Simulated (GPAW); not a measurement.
# Angle-resolved view of bilayer T-SnS2, part 2 of 5

How far below the vacuum do the levels of bilayer T-SnS2 lie, and where along the normal do they sit? Spin–orbit coupling is left out of the bands unless a step names it.

GPAW 26.7.0; DFT, PBEsol, PAW datasets of GPAW, plane waves, scalar-relativistic.

So far, gap on the k-mesh (eV): step 2 (the crystal that the slab is cut from) 1.34.

## Step 3: Relaxing the atoms

System of this step: SnS2. The cell holds 6 atoms: 4 S and 2 Sn. Its edges and angles: a = 3.676 Å, b = 3.676 Å, c = 24.092 Å, α = 90.0°, β = 90.0°, γ = 120.0°. It derives from SnS2. How the cell was made: sheets cut from a layered crystal; 2 sheets. Regions: L1, 1 atom (1 S); L2, 1 atom (1 Sn); L3, 1 atom (1 S); rest, 3 atoms (2 S and 1 Sn). Vacuum lies along c.

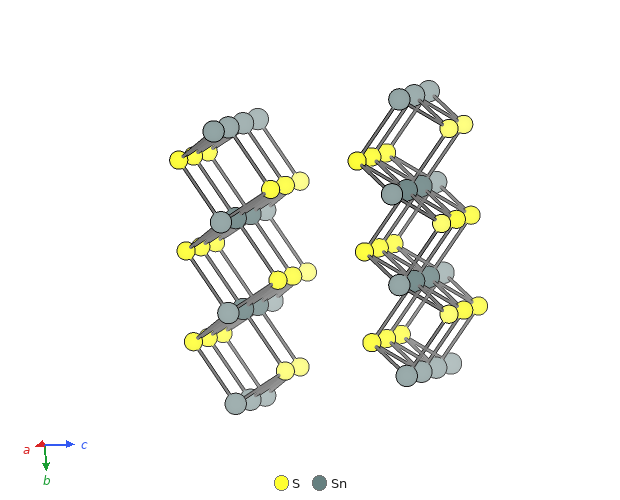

The cell of this step (sulfur yellow, tin teal). 2×2×1 cells are drawn. Some periodic images of atoms are drawn too.

Levels and vacuum steps follow bond lengths, so the atoms are relaxed first.

run.py reads:

```python
import json
import numpy as np
from ase import Atoms
from ase.parallel import paropen
from gpaw import GPAW, PW, FermiDirac, Mixer, MixerDif, setup_paths
from ase.constraints import FixAtoms
from ase.optimize import BFGS
from ase.filters import FrechetCellFilter

setup_paths.insert(0, '.')
atoms = Atoms(['S', 'Sn', 'S', 'S', 'Sn', 'S'],
              cell=[[3.675847, 0.0, 0.0], [-1.837923, 3.183377, 0.0], [0.0, 0.0, 24.091539]],
              scaled_positions=[[0.333333, 0.666667, 0.688687], [0.666667, 0.333333, 0.62805], [0.0, 0.0, 0.567397], [0.666667, 0.333333, 0.432603], [0.333333, 0.666667, 0.371965], [0.0, 0.0, 0.311313]],
              pbc=(True, True, True))
params = dict(mode=PW(420),
              xc='PBEsol',
              kpts={'size': (6, 6, 1), 'gamma': True},
              occupations=FermiDirac(0.02),
              nbands=-8,
              maxiter=200,
              txt='gs.txt',
              mixer=Mixer(0.05, 8, 80))
atoms.calc = calc = GPAW(**params)
opt = BFGS(FrechetCellFilter(atoms, mask=[1, 1, 0, 0, 0, 1]), trajectory='relax.traj', logfile='relax.log')
done = opt.run(fmax=0.03, steps=45)
atoms.get_potential_energy()
ef = calc.get_fermi_level()
nk, ns = len(calc.get_ibz_k_points()), calc.get_number_of_spins()
out = dict(free=atoms.get_potential_energy(force_consistent=True), ef=ef, nel=calc.get_number_of_electrons(), cell=atoms.cell[:], frac=atoms.get_scaled_positions(wrap=False),
           eig=[[calc.get_eigenvalues(k, s) for k in range(nk)] for s in range(ns)], forces=atoms.get_forces(apply_constraint=False), done=bool(done))
out['v'] = calc.get_electrostatic_potential().mean(axis=(0, 1))
with paropen('out.json', 'w') as f:
    json.dump(out, f, default=lambda a: a.tolist())
```

On the command line:

```sh
gpaw-setup -f PBEsol S > setup.log
gpaw-setup -f PBEsol Sn > setup.log
OMP_NUM_THREADS=1 mpirun -n 4 gpaw python run.py > run.log
```

Numbers of over 12 decimals in the logs are rounded to 6 here.

Output:

```text
__  _  _
 | _ |_)|_||  |
 |__||  | ||/\| - 26.7.0

units:  Angstrom and eV
cores:  4
OpenMP: True

Versions:

Paths:

Git-hashes:

OMP_NUM_THREADS: 1

Environment variables:
  GPAW_CPUPY:          False
  GPAW_DEBUG:          False
  GPAW_MPI_BACKEND:    cgpaw
  GPAW_MPI_OPTIONS:    None
  GPAW_NO_C_EXTENSION: False
  GPAW_NO_GPU_MPI:     False
  GPAW_TRACE:          False
  GPAW_USE_GPUS:       False

Input parameters:
  mode=PW(ecut=420.0),
  kpts=MonkhorstPack(size=(6, 6, 1), gamma=True),
  maxiter=200,
  mixer=Pulay(name='pulay', nmaxold=8, beta=0.05, weight=80, sigma=0.015, g_ss=None),
  nbands=-8,
  occupations=Occupations(name='fermi-dirac', width=0.02, fixmagmom=False),
  xc=XC(name='PBEsol')

Diagonalizing LCAO Hamiltonian
Converting LCAO to pw mode

        S

            Sn

       S

            S
        Sn

       S

Atoms  # Å, Bohr magnetons
|   | symbol |         x |        y |         z |    initial magnetic moments |
|---|--------|-----------|----------|-----------|-----------------------------|
| 0 |      S | -0.000002 | 2.122252 | 16.591530 | ( 0.0000,  0.0000,  0.0000) |
| 1 |     Sn |  1.837926 | 1.061125 | 15.130691 | ( 0.0000,  0.0000,  0.0000) |
| 2 |      S |  0.000000 | 0.000000 | 13.669467 | ( 0.0000,  0.0000,  0.0000) |
| 3 |      S |  1.837926 | 1.061125 | 10.422072 | ( 0.0000,  0.0000,  0.0000) |
| 4 |     Sn | -0.000002 | 2.122252 |  8.961209 | ( 0.0000,  0.0000,  0.0000) |
| 5 |      S |  0.000000 | 0.000000 |  7.500009 | ( 0.0000,  0.0000,  0.0000) |

Unit cell  # Å
| periodic |         x |        y |         z |   lengths |     angles |
|----------|-----------|----------|-----------|-----------|------------|
|      yes |  3.675847 | 0.000000 |  0.000000 |  3.675847 |  90.000000 |
|      yes | -1.837923 | 3.183377 |  0.000000 |  3.675847 |  90.000000 |
|      yes |  0.000000 | 0.000000 | 24.091539 | 24.091539 | 119.999992 |

Number of symmetries: 1
Symmetry operations  # r_c * U_cc + t_c -> r_c
|   | kind |            matrix            |
|---|------|------------------------------|
| 0 |  E   |  1, 0, 0,  0, 1, 0,  0, 0, 1 |

BZ-sampling:
  Number of BZ points: 36
  Number of IBZ points: 20

  Monkhorst-Pack size: [6, 6, 1]
  Monkhorst-Pack shift: [0.083333, 0.083333, 0.0]

K-points  # in reciprocal-cell coordinates
|     |                                coordinates |     weight |
|-----|--------------------------------------------|------------|
|   0 | (  0.00000000,   0.00000000,   0.00000000) | 0.02777778 |
|   1 | (  0.00000000,   0.16666667,   0.00000000) | 0.05555556 |
|   2 | (  0.00000000,   0.33333333,   0.00000000) | 0.05555556 |
|   3 | (  0.00000000,   0.50000000,   0.00000000) | 0.02777778 |
|   4 | (  0.16666667,  -0.33333333,   0.00000000) | 0.05555556 |
|   5 | (  0.16666667,  -0.16666667,   0.00000000) | 0.05555556 |
|   6 | (  0.16666667,   0.00000000,   0.00000000) | 0.05555556 |
|   7 | (  0.16666667,   0.16666667,   0.00000000) | 0.05555556 |
|   8 | (  0.16666667,   0.33333333,   0.00000000) | 0.05555556 |
|   9 | (  0.16666667,   0.50000000,   0.00000000) | 0.05555556 |
| ... |                                            |            |
|  19 | (  0.50000000,   0.50000000,   0.00000000) | 0.02777778 |

Plane wave coefficients: 5580
Cutoff: 420.0 eV

Spin-components: 1 (collinear spins)
Bands:           34
Projectors:      32
Spin-degeneracy: 2
Datatype:        complex128

  Storage: CPU
  Wave functions: 60_024_960 bytes (15_006_240 per core)
  Projectors: 45_901_440 bytes (11_475_360 per core)

Parallelization:
  kpt:    4
  domain: 1
  band:   1

Density:
  Valence electrons: 52.0
  Components: 1
  Grid points: [ 18  18 120]
  Charge: 0.0  # |e|

Potential:
  Grid points: [ 18  18 120]

species:
  S:
    name:    Sulfur
    Z:       16.0
    valence: 6
    core:    10
    charge:  0.0  # [|e|]
    compensation charges:
      type: gauss
      rc: 0.24  # [Å]
      lmax: 2
    cutoffs:
      filter: 1.77  # [Å]
      core: 1.66  # [Å]
    projectors
    | kind |    occ | energy [eV] | rcut [Å] |
    |------|--------|-------------|----------|
    |   3s |  2.000 |     -17.192 |    0.974 |
    |   3p |  4.000 |      -6.978 |    0.979 |
    |    s |        |      10.020 |    0.974 |
    |    p |        |      20.234 |    0.979 |
    |    d |        |       0.000 |    0.900 |

    Using partial waves for S as LCAO basis

  Sn:
    name:    Tin
    Z:       50.0
    valence: 14
    core:    36
    charge:  0.0  # [|e|]
    compensation charges:
      type: gauss
      rc: 0.38  # [Å]
      lmax: 2
    cutoffs:
      filter: 2.23  # [Å]
      core: 2.35  # [Å]
    projectors
    | kind |    occ | energy [eV] | rcut [Å] |
    |------|--------|-------------|----------|
    |   5s |  2.000 |     -10.584 |    1.201 |
    |   5p |  2.000 |      -3.711 |    1.270 |
    |   4d | 10.000 |     -25.798 |    1.185 |
    |    s |        |      16.628 |    1.201 |
    |    p |        |      23.501 |    1.270 |
    |    d |        |       1.413 |    1.185 |

    Using partial waves for Sn as LCAO basis

Reference energy: -379232.604010  # eV

eigensolver:
  PPCG
  Converge bands: occupied
  niter=2

density mixing:
  Pulay-Mixer
  Linear mixing parameters: 0.05
  Old densities: 8
  Fourier metric: weight=80, sigma=0.015

occupation numbers:
  Fermi-Dirac:
    width: 0.0200  # eV

poisson solver:
  ecut: 3360.0  # eV

xc functional:
  name: PBEsol with 2 nearest neighbor stencil

Initialization done in: 3.208 s

convergence criteria:
- Maximum [total energy] change in last 3 cyles: 0.0005 eV / valence electron
- Maximum integral of absolute [dens]ity change: 0.0001 electrons / valence electron
- Maximum integral of absolute [eigenst]ate change: 4e-08 eV^2 / valence electron
maximum number of iterations: 200

SCF iterations
|iter     |     time |      energy | eigst |  dens |
|---------|----------|-------------|-------|-------|
|iter:   1|       0s |  -29.533213 | +0.17 |       |
|iter:   2|       2s |  -29.399621 | -1.47 | -1.15 |
|iter:   3|       3s |  -28.867602 | -1.97 | -1.21 |
|iter:   4|       4s |  -28.758659 | -1.86 | -1.39 |
|iter:   5|       5s |  -28.696494 | -2.47 | -1.62 |
|iter:   6|       6s |  -28.731851 | -2.42 | -1.85 |
|iter:   7|       7s |  -28.690179 | -2.76 | -1.96 |
|iter:   8|       8s |  -28.690166 | -4.21 | -2.90 |
|iter:   9|       9s |  -28.690015c| -4.79 | -2.98 |
|iter:  10|      10s |  -28.690030c| -5.36 | -3.12 |
|iter:  11|      11s |  -28.690016c| -5.63 | -3.51 |
|iter:  12|      12s |  -28.690017c| -6.60 | -3.80 |
|iter:  13|      13s |  -28.690021c| -6.93 | -3.96 |
[...]
|        ... |               |           |
[...]
Gap: 1.419 eV
Transition (v -> c):
  (s=0, k=5, n=25, [0.17, -0.17, 0.00]) -> (s=0, k=3, n=26, [0.00, 0.50, 0.00])
Direct/indirect transitions are different
Direct gap: 1.690 eV
Transition at: (s=0, k=3, n=25, [0.00, 0.50, 0.00])

Stress tensor  # eV/Ang^3
|         x |         y |         z |
|-----------|-----------|-----------|
[...]
Stress computation time: 0.957  # s

Forces  # eV/Ang
|        x |        y |        z |
|----------|----------|----------|
[...]
| -0.00000 |  0.00000 | -0.04404 |  # Sn   4
|  0.00001 | -0.00000 |  0.02994 |  # S    5

Force computation time: 0.154  # s
Interpolating wave functions to new cell

         S

            Sn

       S

            S
         Sn

       S

Atoms  # Å, Bohr magnetons
|   | symbol |         x |         y |         z |    initial magnetic moments |
|---|--------|-----------|-----------|-----------|-----------------------------|
| 0 |      S | -0.000003 |  2.087069 | 16.612307 | ( 0.0000,  0.0000,  0.0000) |
| 1 |     Sn |  1.807457 |  1.043532 | 15.128920 | ( 0.0000,  0.0000,  0.0000) |
| 2 |      S | -0.000000 |  0.000000 | 13.645663 | ( 0.0000,  0.0000,  0.0000) |
| 3 |      S |  1.807457 |  1.043532 | 10.446472 | ( 0.0000,  0.0000,  0.0000) |
| 4 |     Sn | -0.000003 |  2.087070 |  8.963051 | ( 0.0000,  0.0000,  0.0000) |
| 5 |      S |  0.000001 | -0.000000 |  7.478623 | ( 0.0000,  0.0000,  0.0000) |

Unit cell  # Å
| periodic |         x |         y |         z |   lengths |     angles |
|----------|-----------|-----------|-----------|-----------|------------|
|      yes |  3.614918 | -0.000006 |  0.000000 |  3.614918 |  90.000000 |
|      yes | -1.807464 |  3.130608 |  0.000000 |  3.614918 |  90.000000 |
|      yes |  0.000000 |  0.000000 | 24.091539 | 24.091539 | 120.000191 |

Number of symmetries: 1
Symmetry operations  # r_c * U_cc + t_c -> r_c
|   | kind |            matrix            |
|---|------|------------------------------|
| 0 |  E   |  1, 0, 0,  0, 1, 0,  0, 0, 1 |

BZ-sampling:
  Number of BZ points: 36
  Number of IBZ points: 20

  Monkhorst-Pack size: [6, 6, 1]
  Monkhorst-Pack shift: [0.083333, 0.083333, 0.0]

K-points  # in reciprocal-cell coordinates
|     |                                coordinates |     weight |
|-----|--------------------------------------------|------------|
[...]
|   3 | (  0.00000000,   0.50000000,   0.00000000) | 0.02777778 |
|   4 | (  0.16666667,  -0.33333333,   0.00000000) | 0.05555556 |
|   5 | (  0.16666667,  -0.16666667,   0.00000000) | 0.05555556 |
|   6 | (  0.16666667,   0.00000000,   0.00000000) | 0.05555556 |
|   7 | (  0.16666667,   0.16666667,   0.00000000) | 0.05555556 |
|   8 | (  0.16666667,   0.33333333,   0.00000000) | 0.05555556 |
|   9 | (  0.16666667,   0.50000000,   0.00000000) | 0.05555556 |
| ... |                                            |            |
|  19 | (  0.50000000,   0.50000000,   0.00000000) | 0.02777778 |

Plane wave coefficients: 5376
Cutoff: 420.0 eV

Spin-components: 1 (collinear spins)
Bands:           34
Projectors:      32
Spin-degeneracy: 2
Datatype:        complex128

  Storage: CPU
  Wave functions: 57_152_640 bytes (14_288_160 per core)
  Projectors: 43_704_960 bytes (10_926_240 per core)

Parallelization:
  kpt:    4
  domain: 1
  band:   1

Density:
  Valence electrons: 52.0
  Components: 1
  Grid points: [ 18  18 120]
  Charge: 0.0  # |e|

Potential:
  Grid points: [ 18  18 120]

species:
  S:
    name:    Sulfur
    Z:       16.0
    valence: 6
    core:    10
    charge:  0.0  # [|e|]
    compensation charges:
      type: gauss
      rc: 0.24  # [Å]
      lmax: 2
    cutoffs:
      filter: 1.77  # [Å]
      core: 1.66  # [Å]
    projectors
    | kind |    occ | energy [eV] | rcut [Å] |
    |------|--------|-------------|----------|
    |   3s |  2.000 |     -17.192 |    0.974 |
    |   3p |  4.000 |      -6.978 |    0.979 |
    |    s |        |      10.020 |    0.974 |
    |    p |        |      20.234 |    0.979 |
    |    d |        |       0.000 |    0.900 |

    Using partial waves for S as LCAO basis

  Sn:
    name:    Tin
    Z:       50.0
    valence: 14
    core:    36
    charge:  0.0  # [|e|]
    compensation charges:
      type: gauss
      rc: 0.38  # [Å]
      lmax: 2
    cutoffs:
      filter: 2.23  # [Å]
      core: 2.35  # [Å]
    projectors
    | kind |    occ | energy [eV] | rcut [Å] |
    |------|--------|-------------|----------|
    |   5s |  2.000 |     -10.584 |    1.201 |
    |   5p |  2.000 |      -3.711 |    1.270 |
    |   4d | 10.000 |     -25.798 |    1.185 |
    |    s |        |      16.628 |    1.201 |
    |    p |        |      23.501 |    1.270 |
    |    d |        |       1.413 |    1.185 |

    Using partial waves for Sn as LCAO basis

Reference energy: -379232.604010  # eV

eigensolver:
  PPCG
  Converge bands: occupied
  niter=2

density mixing:
  Pulay-Mixer
  Linear mixing parameters: 0.05
  Old densities: 8
  Fourier metric: weight=80, sigma=0.015

occupation numbers:
  Fermi-Dirac:
    width: 0.0200  # eV

poisson solver:
  ecut: 3360.0  # eV

xc functional:
  name: PBEsol with 2 nearest neighbor stencil

Initialization done in: 0.346 s

convergence criteria:
- Maximum [total energy] change in last 3 cyles: 0.0005 eV / valence electron
- Maximum integral of absolute [dens]ity change: 0.0001 electrons / valence electron
- Maximum integral of absolute [eigenst]ate change: 4e-08 eV^2 / valence electron
maximum number of iterations: 200

SCF iterations
|iter     |     time |      energy | eigst |  dens |
|---------|----------|-------------|-------|-------|
|iter:   1|      81s |  -28.685365 | -3.47 |       |
|iter:   2|      82s |  -28.685324 | -5.16 | -3.02 |
|iter:   3|      83s |  -28.685277c| -4.75 | -3.07 |
|iter:   4|      84s |  -28.685308c| -5.92 | -3.35 |
|iter:   5|      85s |  -28.685382c| -6.05 | -3.44 |
|iter:   6|      86s |  -28.685454c| -6.20 | -3.66 |
|iter:   7|      87s |  -28.685459c| -7.60c| -3.94 |
|iter:   8|      88s |  -28.685489c| -7.90c| -3.96 |
|iter:   9|      89s |  -28.685498c| -7.81c| -4.16c|

Converged in 9 steps
SCF loop duration: 8.430 s (0.937 s/step)
Energy contributions relative to reference atoms: (reference = -379232.604010)

Energy contributions:
  Kinetic:          43.028298
  Coulomb:         -39.332986
  Zero:              0.096664
  External:          0.000000
  Xc:              -32.477474
  Entropy:          -0.000000
  Spinorbit:         0.000000
  ----------------------------
  Free energy:     -28.685498
  Extrapolated:    -28.685498

dipole moment: (0.001968, -0.001131, 0.000621)  # |e|*Ang

Fermi level: -0.410
Eigenvalues  # (at kpt = [0.000, 0.000, 0.000])
| band index |      eig [eV] | occ [0-2] |
|------------|---------------|-----------|
[...]
|        ... |               |           |
[...]
|         29 |         2.685 |     0.000 |
|         30 |         4.296 |     0.000 |
|         31 |         4.296 |     0.000 |
|         32 |         4.336 |     0.000 |
|         33 |         4.336 |     0.000 |

Gap: 1.420 eV
Transition (v -> c):
  (s=0, k=5, n=25, [0.17, -0.17, 0.00]) -> (s=0, k=3, n=26, [0.00, 0.50, 0.00])
Direct/indirect transitions are different
Direct gap: 1.690 eV
Transition at: (s=0, k=3, n=25, [0.00, 0.50, 0.00])

Stress tensor  # eV/Ang^3
|         x |         y |         z |
|-----------|-----------|-----------|
| -0.000003 | -0.000000 | -0.000000 |
| -0.000000 | -0.000003 |  0.000000 |
| -0.000000 |  0.000000 |  0.004565 |

Stress computation time: 0.947  # s

Forces  # eV/Ang
|        x |        y |        z |
|----------|----------|----------|
| -0.00000 |  0.00000 | -0.01659 |  # S    0
|  0.00000 | -0.00000 |  0.01080 |  # Sn   1
| -0.00000 |  0.00000 | -0.00735 |  # S    2
|  0.00000 | -0.00000 |  0.00989 |  # S    3
| -0.00000 |  0.00000 | -0.01519 |  # Sn   4
|  0.00000 | -0.00000 |  0.02014 |  # S    5

Force computation time: 0.124  # s
```

Elapsed: 96 s, on 4 MPI ranks of Intel Xeon 6975P-C (Granite Rapids), shared host.

Step by step:

```tsv
step	energy less that of the first step (eV)	largest force (eV/Å)	volume (Å³)
1	0.0000	0.0231	281.91
2	-0.0019	0.0252	281.42
3	0.0013	0.1913	274.35
4	0.0025	0.1628	273.96
5	0.0036	0.0532	272.89
6	0.0046	0.0440	272.59
7	0.0045	0.0201	272.64
```

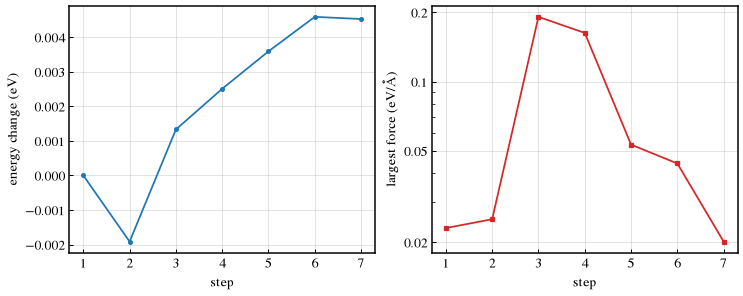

Energy and largest force along the relaxation.

```tsv
cell as run	before	after	change
a (Å)	3.676	3.615	-1.7 %
b (Å)	3.676	3.615	-1.7 %
```

The atoms that moved most (Å, along periodic axes as changes of fractional coordinates times the final cell, across vacuum about the mean position):

```tsv
atom	dx	dy	dz	length
S4	0.000	0.000	0.024	0.024
S3	0.000	0.000	-0.024	0.024
S6	0.000	0.000	-0.021	0.021
S1	0.000	0.000	0.021	0.021
```

The relaxed structure:

```xyz
6
Lattice="3.6149 0.0000 0.0000 -1.8075 3.1306 0.0000 0.0000 0.0000 24.0915" Properties=species:S:1:pos:R:3
S     0.0000    2.0871   16.6123
Sn    1.8075    1.0435   15.1289
S     0.0000    0.0000   13.6457
S     1.8075    1.0435   10.4465
Sn    0.0000    2.0871    8.9631
S     0.0000    0.0000    7.4786
```

Numbers from this step:

| Property | Result |
| --- | --- |
| free energy | -28.69 eV |
| Fermi energy | -0.4095 eV |
| gap on the k-mesh | 1.420 eV |
| ionisation potential, upper face | 6.665 eV |
| upper vacuum level less the lowest empty level (Kohn–Sham affinity) | 5.245 eV |
| ionisation potential, lower face | 6.665 eV |

The cell shrank by 1.7 % in its periodic edges. The energy rose by 0.005 eV over the steps, and the largest move was 0.02 Å (S4).

[end of part 2 of 5]

[Logs are printed without paths, hosts, clocks, repeated set-up lines and the standing remarks that a program may print on its own settings, such as how far it seeks lower states.]

[Hosts, paths, dates, database ids (printed as entryN), source tags and the programs' standing remarks are cut or masked in the printed files.]

[Maps of the electrostatic potential energy from the unnamed code leave out the sawtooth potential of an applied field or a dipole correction, so their vacuum need not be flat; work functions include it.]
